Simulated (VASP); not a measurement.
# Electron bands of MoTe₂

MoTe₂, hexagonal, space group P6̄m2 (No. 187); a = 3.560 Å and c = 17.524 Å. These bands were taken from an LDA calculation by VASP (12 × 12 × 4 k-points). Zero is the top of the valence band.

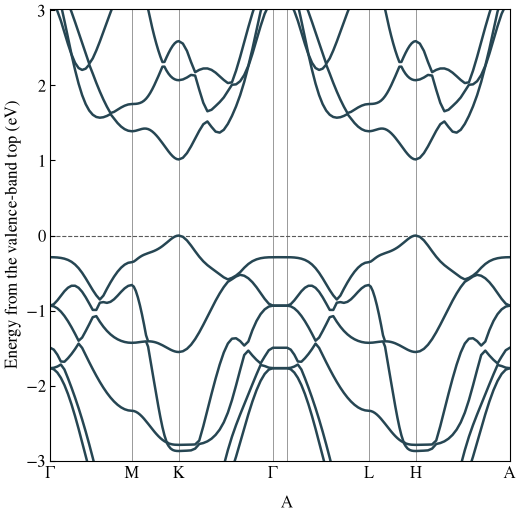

Both band edges lie at K and H on this path. The smallest gap on the path, 1.01 eV, is a vertical one to within 0.01 eV. Gaps from LDA tend to fall short of measured ones, often by a third or more. The run leaves out spin–orbit coupling, which for Te splits and shifts bands noticeably.

| point | highest filled (eV) | lowest empty (eV) | difference (eV) |
| --- | --- | --- | --- |
| Γ | −0.29 | 3.11 | 3.40 |
| M | −0.36 | 1.39 | 1.74 |
| K | 0.00 | 1.01 | 1.01 |
| A | −0.29 | 3.11 | 3.40 |
| L | −0.36 | 1.39 | 1.74 |
| H | 0.00 | 1.01 | 1.01 |

Some of these levels lie outside the frame of the plot.

Cost of the run (VASP, SCF and bands, LDA, Te2Mo, 3 atoms, k-mesh 12×12×4, cutoff 400 eV): 1.9 min of wall time on 4 MPI ranks of Intel Xeon Platinum 8488C (Sapphire Rapids), shared host.
